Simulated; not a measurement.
# V_Cl in ThCl4 (I4_1/amd), charge 0

How does the lattice of ThCl4 (I4_1/amd) respond to V_Cl at charge 0, and which states lie at the filling edge? The model is a cell of 80 host atoms with 1 Cl taken out.

Main program and level: unnamed code; plane-wave PAW DFT, PBEsol; relaxation and single points of a defect supercell.

## Step 1: The structure

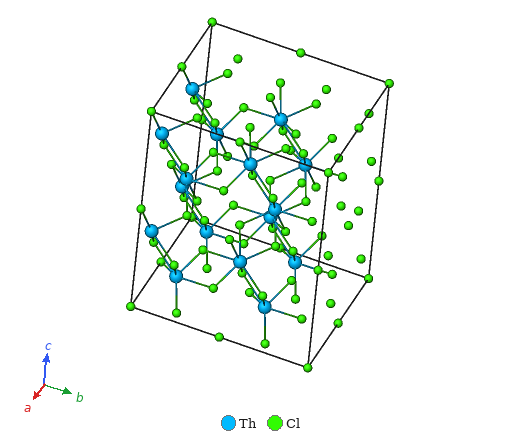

Start, viewed slightly off an axis; thorium blue, chlorine green. Bonds to atoms that aren't drawn are left out. Some periodic images of atoms are drawn too.

The cell holds 79 atoms: 16 Th and 63 Cl. Cell: a = 14.105 Å, b = 14.105 Å, c = 14.105 Å, α = 106.4°, β = 106.4°, γ = 115.8°. It derives from ThCl4 (space group I4_1/amd). Nearest the centre at fractional (0.621, 0.463, 0.657): Th71 at 2.71 Å, Th70 at 2.89 Å, Cl58 at 3.13 Å, Cl75 at 3.16 Å, Cl54 at 3.46 Å, Cl57 at 3.46 Å, Cl10 at 3.61 Å, Cl14 at 3.61 Å.

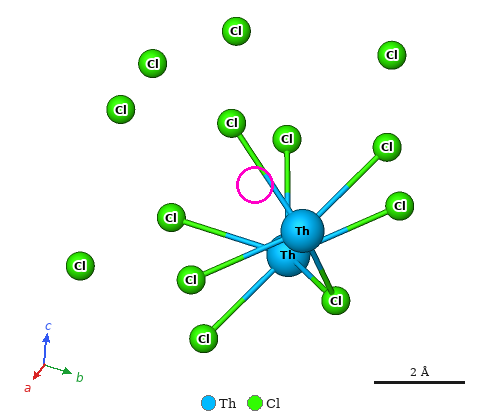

The atoms within 5 Å of the centre. A ring marks the centre wherever it is empty. Bonds to atoms that aren't drawn are left out.

Structure file:

```xyz
79
Lattice="-8.4479 8.4479 7.4973 8.4479 -8.4479 7.4973 8.4479 8.4479 -7.4973" Properties=species:S:1:pos:R:3 pbc="T T T"
Th    0.0000    4.2239    1.8743
Th    0.0000    0.0000    0.0000
Cl    4.2239   -1.5671    3.2005
Cl    1.5671    0.0000    5.0748
Cl    2.6568    0.0000    0.5482
Cl    0.0000    1.5671    2.4225
Cl    4.2239    2.6568   -1.3261
Cl    5.7911    0.0000    0.5482
Cl    4.2239    1.5671    3.2005
Cl    2.6568    4.2239    1.3261
Th    4.2239    8.4479   -1.8743
Th    4.2239    4.2239   -3.7487
Cl    8.4479    2.6568   -0.5482
Cl    5.7911    4.2239    1.3261
Cl    6.8807    4.2239   -3.2005
Cl    4.2239    5.7911   -1.3261
Cl    8.4479    6.8807   -5.0748
Cl   10.0150    4.2239   -3.2005
Cl    8.4479    5.7911   -0.5482
Cl    6.8807    8.4479   -2.4225
Th    4.2239    0.0000    5.6230
Th    4.2239   -4.2239    3.7487
Cl    8.4479   -5.7911    6.9491
Cl    5.7911   -4.2239    8.8235
Cl    6.8807   -4.2239    4.2969
Cl    4.2239   -2.6568    6.1712
Cl    8.4479   -1.5671    2.4225
Cl   10.0150   -4.2239    4.2969
Cl    8.4479   -2.6568    6.9491
Cl    6.8807    0.0000    5.0748
Th    8.4479    4.2239    1.8743
Th    8.4479    0.0000    0.0000
Cl   12.6718   -1.5671    3.2005
Cl   10.0150    0.0000    5.0748
Cl   11.1046    0.0000    0.5482
Cl    8.4479    1.5671    2.4225
Cl   12.6718    2.6568   -1.3261
Cl   14.2389    0.0000    0.5482
Cl   12.6718    1.5671    3.2005
Cl   11.1046    4.2239    1.3261
Th   -4.2239    8.4479    5.6230
Th   -4.2239    4.2239    3.7487
Cl    0.0000    2.6568    6.9491
Cl   -2.6568    4.2239    8.8235
Cl   -1.5671    4.2239    4.2969
Cl   -4.2239    5.7911    6.1712
Cl    0.0000    6.8807    2.4225
Cl    1.5671    4.2239    4.2969
Cl    0.0000    5.7911    6.9491
Cl   -1.5671    8.4479    5.0748
Th    0.0000   12.6718    1.8743
Th    0.0000    8.4479    0.0000
Cl    1.5671    8.4479    5.0748
Cl    2.6568    8.4479    0.5482
Cl    0.0000   10.0150    2.4225
Cl    4.2239   11.1046   -1.3261
Cl    5.7911    8.4479    0.5482
Cl    4.2239   10.0150    3.2005
Cl    2.6568   12.6718    1.3261
Th    0.0000    4.2239    9.3717
Th    0.0000    0.0000    7.4973
Cl    4.2239   -1.5671   10.6978
Cl    1.5671    0.0000   12.5721
Cl    2.6568    0.0000    8.0455
Cl    0.0000    1.5671    9.9199
Cl    4.2239    2.6568    6.1712
Cl    5.7911    0.0000    8.0455
Cl    4.2239    1.5671   10.6978
Cl    2.6568    4.2239    8.8235
Th    4.2239    8.4479    5.6230
Th    4.2239    4.2239    3.7487
Cl    8.4479    2.6568    6.9491
Cl    5.7911    4.2239    8.8235
Cl    6.8807    4.2239    4.2969
Cl    4.2239    5.7911    6.1712
Cl    8.4479    6.8807    2.4225
Cl   10.0150    4.2239    4.2969
Cl    8.4479    5.7911    6.9491
Cl    6.8807    8.4479    5.0748
```

Known beforehand: the electronic dielectric constant, (4.05, 4.05, 3.65), and the static one, (11.69, 11.69, 6.61), from a response run on this crystal (DFPT, PBEsol) at that run's own cell.

The cell's shortest repeat is 14.1 Å.

Spin is on, and the cell's moment is fixed at 1 μB.

## Step 2: Geometry, PBEsol

Random displacements of about 0.05 Å break the site symmetry at the start, so that the relaxation can reach a distorted minimum if there is one. Forces are taken at the zone centre alone. The electron count is odd, so at least one spin is unpaired; this run locks the moment at 1 μB.

Input file q0_M1.relax/input.yaml:

```yaml
crystal:
  lattice:
    - [-4.22392626, 4.22392626, 3.74866518]
    - [4.22392626, -4.22392626, 3.74866518]
    - [4.22392626, 4.22392626, -3.74866518]
  atoms:
    - { symbol: Th, position: [0.75, 0.25, 0.5] }
    - { symbol: Th, position: [0.0, 0.0, 0.0] }
    - { symbol: Cl, position: [0.241373, 0.92688, 0.314493] }
    - { symbol: Cl, position: [0.67688, 0.862387, 0.185507] }
    - { symbol: Cl, position: [0.07312, 0.387613, 0.314493] }
    - { symbol: Cl, position: [0.508627, 0.32312, 0.185507] }
    - { symbol: Cl, position: [0.137613, 0.32312, 0.814493] }
    - { symbol: Cl, position: [0.07312, 0.758627, 0.685507] }
    - { symbol: Cl, position: [0.612387, 0.92688, 0.685507] }
    - { symbol: Cl, position: [0.67688, 0.491373, 0.814493] }
  supercell: [2, 2, 2]
  defects: [{ vacancy: 52 }]
basis:
  ecutwfc: 420
  xc_grid: 2
hamiltonian:
  xc: pbesol
  pseudopotentials: { kind: paw, paw: { folder: soft_1 }, xc_functional: pbe }
kpoints:
  mp_grid: { grid: [1, 1, 1] }
magnetization:
  spin_polarized: true
  initial_magnetization: 1
  spin_locking: { lock_magnetization: hard }
scf:
  occupations: { method: fixed }
  max_iter: 80
output:
  forces: true
  charged_corrections:
    epsilon: [4.05, 4.05, 3.65]
    static_epsilon: [11.69, 11.69, 6.61]
    defect_position: [0.620686, 0.46344, 0.657247]
relax:
  f_tol: 0.02
  max_steps: 60
  random_displacement: { amplitude: 0.05, seed: 6108 }
checkpoint:
  write: "../q0_M1.relax.run"
  compress: false
  write_wavefunctions: true
  write_every: 100000
```

Command:

```console
$ dft run input.yaml --threads 4 --pin off --max-ram 17899MiB --backend cpu --events-out ev --progress --plain --runs-dir out
```

Numbers of over 12 decimals in the logs are rounded to 6 here.

The program printed:

```text
[... repeated set-up lines and file paths are left out, and long positions are rounded to six places ...]
Engine: dft, aarch64-unknown-linux-gnu
Pseudopotentials: kind: paw
Pseudopotential: Th, paw, valence charge 12, recommended cutoff 420 eV (normal), soft_1/Th.paw
Pseudopotential: Cl, paw, valence charge 7, recommended cutoff 420 eV (normal), soft_1/Cl.paw
Functional definition: PBEsol
  exchange = pbesol_x
  correlation = pbesol_c
Crystal: 79 atoms, lattice volume = 2140.224 Å³
Basis set: ecut = 420 eV, 41909 PW (Γ), exchange–correlation on 192×192×192 points (8 copies of the dense FFT grid, shifted against one another)
Bands: 396, of which v1, the nominal top of the filled ones, is band 317 counted from 1 (316 counted from 0)
Symmetry: 1 space group operations
k-points: 1
Non-local potential: Th, projectors of the file, l = 0: 3, l = 1: 2, l = 2: 2, l = 3: 3
Non-local potential: Cl, projectors of the file, l = 0: 2, l = 1: 2, l = 2: 1
PAW form: soft (Blöchl's): semilocal exchange-correlation on the pseudo side does not see the compensation charge
PAW frozen core: Th, regenerated for the run's functional, and the local potential with it (the file was generated under x = pbe(κ = 0.804, μ = 0.219515), c = pbe(β = 0.066725))
PAW frozen core: Cl, regenerated for the run's functional, and the local potential with it (the file was generated under x = pbe(κ = 0.804, μ = 0.219515), c = pbe(β = 0.066725))
PAW one-centre angular grid: Th, 590 points (default); XC on 64 Gauss nodes
PAW one-centre angular grid: Cl, 110 points (default); XC on 64 Gauss nodes
Initial density: superposition of atomic densities (chi_scale 0.1, normalization cell, long waves kept (reshape's long-wave potential 0.12 eV rms))
Starting moments: Σ|m| = 1 μB on 79 of 79 sites
Initial wavefunctions: pseudopotential atomic-orbital guess
Functional: x = pbesol(κ = 0.804, μ = 0.123457), c = pbesol(β = 0.046)
SCF iter   1: F=—  HF=-276041.046550 eV  |F-HF|=—  |Δ(HF+E_count)|=         —  Δρ=4.11e-2 (↑4.11e-2 ↓3.84e-2)  dr2=4.34e2  dr2_m=4.03e-1  M=1.000 μB ∫|m|=1.100 μB  β_m=0.30  ethr=3.10e-3  ⟨swp⟩=4.0  Hψ=2528  notcnv=0  defer=144
preconditioner: auto → Resta (q_TF=auto, 2.227 Å⁻¹)  ε∞=6.9  [insulator: Δε(μ)=0.020 eV  Ē_g=8.049 eV  n_scr=364 (ndim 8)  ℏωp=19.6 eV  f_vac=0.017  ε∞_Penn≈6.9]
spin=Collinear: Resta preconditioning applied to the charge; magnetization (m = ρ↑ − ρ↓) channel mixes plain (no charge-response kernel on spin).
SCF iter   2: F=—  HF=-275992.326931 eV  |F-HF|=—  |Δ(HF+E_count)|=    4.87e1  Δρ=1.15e-2 (↑1.15e-2 ↓1.08e-2)  dr2=3.01e1  dr2_m=6.67e-2  M=1.000 μB ∫|m|=1.035 μB  β_m=0.32  ethr=3.10e-3  ⟨swp⟩=7.5  Hψ=2374  notcnv=0  defer=63
SCF iter   3: F=—  HF=-275988.076987 eV  |F-HF|=—  |Δ(HF+E_count)|=    4.25e0  Δρ=7.30e-3 (↑7.30e-3 ↓6.75e-3)  dr2=9.95e0  dr2_m=4.57e-2  M=1.000 μB ∫|m|=1.259 μB  β_m=0.50  ethr=3.10e-3  ⟨swp⟩=6.0  Hψ=1414  notcnv=0  defer=96
SCF iter   4: F=—  HF=-275986.010853 eV  |F-HF|=—  |Δ(HF+E_count)|=    2.07e0  Δρ=3.49e-3 (↑3.49e-3 ↓2.54e-3)  dr2=1.56e0  dr2_m=2.43e-2  M=1.000 μB ∫|m|=1.188 μB  β_m=0.51  ethr=1.57e-3  ⟨swp⟩=3.5  Hψ=1807  notcnv=0  defer=134
SCF iter   5: F=—  HF=-275985.789538 eV  |F-HF|=—  |Δ(HF+E_count)|=   2.21e-1  Δρ=1.56e-3 (↑1.56e-3 ↓1.22e-3)  dr2=2.19e-1  dr2_m=3.78e-3  M=1.000 μB ∫|m|=1.075 μB  β_m=0.75  ethr=2.46e-4  ⟨swp⟩=5.0  Hψ=1461  notcnv=0  defer=152
SCF iter   6: F=—  HF=-275985.848094 eV  |F-HF|=—  |Δ(HF+E_count)|=   5.86e-2  Δρ=6.27e-4 (↑6.27e-4 ↓3.19e-4)  dr2=3.68e-2  dr2_m=1.40e-3  M=1.000 μB ∫|m|=1.082 μB  β_m=0.88  ethr=3.46e-5  ⟨swp⟩=6.0  Hψ=1563  notcnv=0  defer=155
SCF iter   7: F=—  HF=-275985.867611 eV  |F-HF|=—  |Δ(HF+E_count)|=   1.95e-2  Δρ=2.01e-4 (↑2.01e-4 ↓1.61e-4)  dr2=6.51e-3  dr2_m=6.15e-5  M=1.000 μB ∫|m|=1.071 μB  β_m=0.88  ethr=5.81e-6  ⟨swp⟩=6.0  Hψ=1352  notcnv=0  defer=155
SCF iter   8: F=—  HF=-275985.869178 eV  |F-HF|=—  |Δ(HF+E_count)|=   1.57e-3  Δρ=8.56e-5 (↑8.56e-5 ↓7.89e-5)  dr2=1.11e-3  dr2_m=1.33e-5  M=1.000 μB ∫|m|=1.072 μB  β_m=0.92  ethr=1.03e-6  ⟨swp⟩=3.0  Hψ=1463  notcnv=0  defer=155
SCF iter   9: F=—  HF=-275985.869470 eV  |F-HF|=—  |Δ(HF+E_count)|=   2.93e-4  Δρ=3.90e-5 (↑3.90e-5 ↓3.27e-5)  dr2=2.48e-4  dr2_m=3.70e-6  M=1.000 μB ∫|m|=1.071 μB  β_m=0.96  ethr=1.75e-7  ⟨swp⟩=3.0  Hψ=1318  notcnv=0  defer=155
SCF iter  10: F=—  HF=-275985.869473 eV  |F-HF|=—  |Δ(HF+E_count)|=   3.11e-6  Δρ=2.13e-5 (↑2.13e-5 ↓1.12e-5)  dr2=3.73e-5  dr2_m=1.86e-6  M=1.000 μB ∫|m|=1.071 μB  β_m=0.87  ethr=3.91e-8  ⟨swp⟩=3.5  Hψ=1322  notcnv=0  defer=155
SCF iter  11: F=-275985.869467 eV  HF=-275985.869468 eV  |F-HF|=9.12e-7  |Δ(HF+E_count)|=   5.22e-6  Δρ=3.25e-6 (↑3.25e-6 ↓3.21e-6)  dr2=2.79e-6  dr2_m=2.09e-8  M=1.000 μB ∫|m|=1.071 μB  ethr=1.58e-9  ⟨swp⟩=6.0  Hψ=2438  notcnv=0
SCF 1 converged in 11 iterations: F = -275985.869467 eV  dr2 = 2.79e-6
  greatest PAW one-centre occupation: 0.980 electrons in one spin orbital (limit 2), on the Th atom at site 51 (counted from 0), in its partial waves of l = 0
relax step   1: F+E_penalty+E_count = -275985.86946718 eV  Δ(F+E_penalty+E_count) = +0.000e0 eV  max|allowed force component| = 9.230e-1 eV/Å  Δτ_max = 0.0000 Å  (11 SCF iters, dr2 threshold 1.00e-5 eV, accepted)
[... the SCF cycles and remarks between the steps are left out from here to the last step ...]
relax step   2: F+E_penalty+E_count = -275986.25844985 eV  Δ(F+E_penalty+E_count) = -3.890e-1 eV  max|allowed force component| = 8.163e-1 eV/Å  Δτ_max = 0.1942 Å  (8 SCF iters, dr2 threshold 5.32e-5 eV, accepted)
relax step   3: F+E_penalty+E_count = -275986.57036563 eV  Δ(F+E_penalty+E_count) = -3.119e-1 eV  max|allowed force component| = 3.542e-1 eV/Å  Δτ_max = 0.2000 Å  (9 SCF iters, dr2 threshold 4.16e-5 eV, accepted)
relax step   4: F+E_penalty+E_count = -275986.59242784 eV  Δ(F+E_penalty+E_count) = -2.206e-2 eV  max|allowed force component| = 7.252e-2 eV/Å  Δτ_max = 0.0646 Å  (8 SCF iters, dr2 threshold 2.36e-5 eV, accepted)
SCF iter   1: F=—  HF=-275986.595107 eV  |F-HF|=—  |Δ(HF+E_count)|=         —  Δρ=2.21e-4 (↑2.21e-4 ↓1.88e-4)  dr2=4.12e-3  dr2_m=6.68e-5  M=1.000 μB ∫|m|=1.102 μB  β_m=0.30  ethr=1.05e-5  ⟨swp⟩=7.0  Hψ=1719  notcnv=0  defer=155
SCF iter   2: F=—  HF=-275986.594730 eV  |F-HF|=—  |Δ(HF+E_count)|=   3.77e-4  Δρ=1.47e-4 (↑1.47e-4 ↓1.33e-4)  dr2=1.69e-3  dr2_m=1.86e-5  M=1.000 μB ∫|m|=1.102 μB  β_m=0.53  ethr=6.50e-7  ⟨swp⟩=2.0  Hψ=848  notcnv=0  defer=155
SCF iter   3: F=—  HF=-275986.594521 eV  |F-HF|=—  |Δ(HF+E_count)|=   2.09e-4  Δρ=1.05e-4 (↑1.05e-4 ↓4.11e-5)  dr2=9.45e-4  dr2_m=4.28e-5  M=1.000 μB ∫|m|=1.102 μB  β_m=0.46  ethr=2.66e-7  ⟨swp⟩=3.0  Hψ=1323  notcnv=0  defer=149
SCF iter   4: F=—  HF=-275986.594460 eV  |F-HF|=—  |Δ(HF+E_count)|=   6.08e-5  Δρ=2.31e-5 (↑2.31e-5 ↓2.20e-5)  dr2=5.41e-5  dr2_m=3.38e-7  M=1.000 μB ∫|m|=1.103 μB  β_m=0.73  ethr=1.49e-7  ⟨swp⟩=3.0  Hψ=1207  notcnv=0  defer=148
SCF iter   5: F=—  HF=-275986.594227 eV  |F-HF|=—  |Δ(HF+E_count)|=   2.33e-4  Δρ=1.64e-5 (↑1.64e-5 ↓6.74e-6)  dr2=2.37e-5  dr2_m=8.79e-7  M=1.000 μB ∫|m|=1.103 μB  β_m=0.64  ethr=8.54e-9  ⟨swp⟩=3.5  Hψ=1345  notcnv=0  defer=136
SCF iter   6: F=—  HF=-275986.594225 eV  |F-HF|=—  |Δ(HF+E_count)|=   1.85e-6  Δρ=4.88e-6 (↑4.88e-6 ↓3.91e-6)  dr2=2.07e-6  dr2_m=5.06e-8  M=1.000 μB ∫|m|=1.103 μB  β_m=0.72  ethr=3.74e-9  ⟨swp⟩=3.5  Hψ=1336  notcnv=0  defer=135
SCF iter   7: F=—  HF=-275986.594225 eV  |F-HF|=—  |Δ(HF+E_count)|=   1.32e-7  Δρ=2.66e-6 (↑2.66e-6 ↓1.49e-6)  dr2=6.29e-7  dr2_m=2.35e-8  M=1.000 μB ∫|m|=1.103 μB  β_m=0.82  ethr=3.27e-10  ⟨swp⟩=3.5  Hψ=1326  notcnv=0  defer=135
SCF iter   8: F=—  HF=-275986.594225 eV  |F-HF|=—  |Δ(HF+E_count)|=   2.42e-7  Δρ=1.47e-6 (↑1.47e-6 ↓7.21e-7)  dr2=2.15e-7  dr2_m=6.47e-9  M=1.000 μB ∫|m|=1.103 μB  β_m=0.72  ethr=9.94e-11  ⟨swp⟩=3.5  Hψ=1326  notcnv=0  defer=136
SCF iter   9: F=-275986.594225 eV  HF=-275986.594225 eV  |F-HF|=1.25e-8  |Δ(HF+E_count)|=   4.31e-9  Δρ=4.42e-7 (↑4.42e-7 ↓3.25e-7)  dr2=1.90e-8  dr2_m=4.74e-10  M=1.000 μB ∫|m|=1.103 μB  ethr=1.58e-11  ⟨swp⟩=7.0  Hψ=2410  notcnv=0
SCF 5 converged in 9 iterations: F = -275986.594225 eV  dr2 = 1.90e-8
relax step   5: F+E_penalty+E_count = -275986.59422541 eV  Δ(F+E_penalty+E_count) = -1.798e-3 eV  max|allowed force component| = 1.969e-2 eV/Å  Δτ_max = 0.0215 Å  (9 SCF iters, accepted)
NSCF: frozen V_eff on 1 k-points
the band table was solved once a step of the walk had ended and its energy, with any forces and stress, was formed, with the checks that follow a solve (3642 applications of the Hamiltonian). They found nothing against the state; [...]
SCF converged after 9 iterations
Stability checked in part: among states of this total moment the steps that led to this state did not find it unstable. No probe was made; neither looks for a lower state of another moment (fixed_total_moment; see scf.lower_state_search)
Magnetization: 1.0000 μB (317.0000 up, 316.0000 down)
Absolute magnetization: 1.0995 μB (∫|ρ↑−ρ↓|, with the PAW one-centre terms)
Spin contamination: 0.0012 ħ² per cell (⟨S²⟩ above its minimum at these occupations)
Per-site moments (μB) at R_I (Å): [(0.017476, 1.116406), (0.029896, 1.117029), (6.813142438159798e-5, 1.115526), [... 76 left out ...]
Free energy (F): -275986.594225 eV
Harris-Foulkes:  -275986.594225 eV  (|F-HF|=1.25e-8)
Internal energy: -275986.594225 eV  (E = F + TS)
E sigma→0 (E₀):  -275986.594225 eV
Fermi energy:    7.723321 (↑ 7.723321, ↓ 4.052682) eV
--- Per-component energies (eV) ---
  E_band       = -2520.106205
  E_kinetic    = 13169.619574
  E_local      = -24857.456726  (includes V_loc(G=0)·N_el)
  E_nonlocal   = 4414.579591
  E_hartree    = 7950.103691
  E_xc         = -16193.023513
  E_vxc        = -10162.695389  (∫ρ·V_xc dr)
  E_paw        = -227193.830309  (= ΣΔE_a)
  E_vpaw       = -984.365669  (= ΣTr[D̂ρ^β])
  E_aug_tail   = 0.006945  (compensation charges beyond the density's cutoff)
  E_ewald      = -33283.728415
  E_core_change = 7.134937  (= ΣΔE_core)
  E_smearing   = -0.000000  (= −TS)
  E_closure    = 0.000000  (closes the sum)
  Σ components = -275986.594225   (vs F -275986.594225, Δ=0.00e0)
--- Forces (eV/Å), atoms counted from 1 ---
  atom   1  Th     0.00104301    -0.00246138    -0.00299780
  atom   2  Th     0.01600809     0.00397015     0.00421109
  [... 7 atoms left out ...]
  atom  10  Cl    -0.00234509     0.00183070     0.00075977
  [... 3 atoms left out ...]
  atom  14  Cl     0.00232562     0.00351078     0.00112999
  [... 38 atoms left out ...]
  atom  53  Cl     0.00321091    -0.00285587    -0.00152509
  atom  54  Cl     0.00074455    -0.00122386     0.00030072
  [... 2 atoms left out ...]
  atom  57  Cl    -0.00206177    -0.00124132     0.00085651
  atom  58  Cl     0.00038881    -0.00223270    -0.00110200
  [... 11 atoms left out ...]
  atom  70  Th     0.00145113     0.00671399     0.00044133
  atom  71  Th     0.00017101    -0.01969283    -0.01551544
  [... 3 atoms left out ...]
  atom  75  Cl    -0.00033402    -0.00001043     0.00209365
  [... 3 atoms left out ...]
  atom  79  Cl    -0.00391369    -0.00279894    -0.00107830
  max |Σ_I F_I| component: 1.75e-5 eV/Å
--- Band table (eV) ---
  k-point 0 ↑: bands = ["-33.9559", "-33.9389", "-33.9378", "-33.9374", [... 388 left out ...] "8.3349", "8.3368", "8.3442", "8.3494"]
  k-point 0 ↓: bands = ["-33.9549", "-33.9370", "-33.9349", "-33.9331", [... 388 left out ...] "8.3508", "8.3586", "8.3609", "8.3626"]
--- Relaxed structure (5 steps of the walk, 5 accepted, 0 SCFs on fresh bases) ---
  F+E_penalty+E_count = -275986.59422541 eV   max|allowed force component| = 1.969e-2 eV/Å
  atoms:
    - { symbol: Th, position: [0.374736, 0.124073, 0.249631] }
    - { symbol: Th, position: [-5.5304081242830515e-5, 0.000939, 0.000771] }
    [... 7 atoms left out ...]
    - { symbol: Cl, position: [0.341869, 0.241572, 0.414260] }
    [... 3 atoms left out ...]
    - { symbol: Cl, position: [0.345653, 0.428176, 0.603662] }
    [... 38 atoms left out ...]
    - { symbol: Cl, position: [0.840310, 0.435571, 0.593639] }
    - { symbol: Cl, position: [0.533333, 0.196701, 0.651571] }
    [... 2 atoms left out ...]
    - { symbol: Cl, position: [0.532605, 0.381875, 0.836315] }
    - { symbol: Cl, position: [0.805531, 0.469659, 0.836152] }
    [... 11 atoms left out ...]
    - { symbol: Th, position: [0.894950, 0.636416, 0.758903] }
    - { symbol: Th, position: [0.486554, 0.491642, 0.495001] }
    [... 3 atoms left out ...]
    - { symbol: Cl, position: [0.736109, 0.638197, 0.599618] }
    [... 3 atoms left out ...]
    - { symbol: Cl, position: [0.839960, 0.746873, 0.904756] }
```

Wall time 3.2 min (4 threads of Arm Neoverse V2, shared host); peak memory 4.6 GiB; 13 min of CPU time.

(Continued in part 2 of 2.)

[Logs are printed without paths, hosts, clocks, repeated set-up lines and the standing remarks that a program may print on its own settings, such as how far it seeks lower states.]

[Hosts, paths, dates, database ids (printed as entryN), source tags and the programs' standing remarks are cut or masked in the printed files.]

[A defect's name tells the site on which it was built; relaxed atoms can leave that site.]

[For some hosts the program warned that the k-mesh of the response run may be too coarse for force constants and the static dielectric constant; such warnings are not shown here.]
